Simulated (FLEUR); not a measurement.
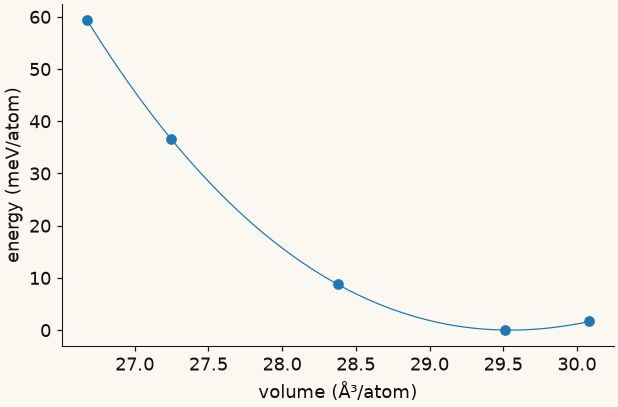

Plotted: energy against volume.

Method: all-electron LAPW DFT, no spin polarisation; energies at scaled volumes of the given cell, shape and fractions fixed, counted from the fit's minimum, third-order Birch-Murnaghan fit (FLEUR MaX-R8.1 (later development tree)). Level: PBE.

Question: For which of these solids was it computed?
A. P, Cmce (No. 64)
B. Bi₂Se₃, R-3m (No. 166)
C. BeS, F-43m (No. 216)

Answer: B, Bi₂Se₃: energy from −0.06 meV/atom to 59.42 meV/atom, V0 29.55 Å³/atom, B0 56.1 GPa. The others give: BeS, energy from 0.05 meV/atom to 26.67 meV/atom, V0 14.49 Å³/atom, B0 92.9 GPa; P, energy from 0.54 meV/atom to 40.14 meV/atom, V0 21.04 Å³/atom, B0 69.4 GPa.

For Bi₂Se₃, limits of the calculation: spin-orbit coupling left out, heavy elements; shape and atomic fractions are frozen while scaling, which makes layered, chain and framework solids too stiff.

For P, limits of the calculation: shape and atomic fractions are frozen while scaling, which makes layered, chain and framework solids too stiff.
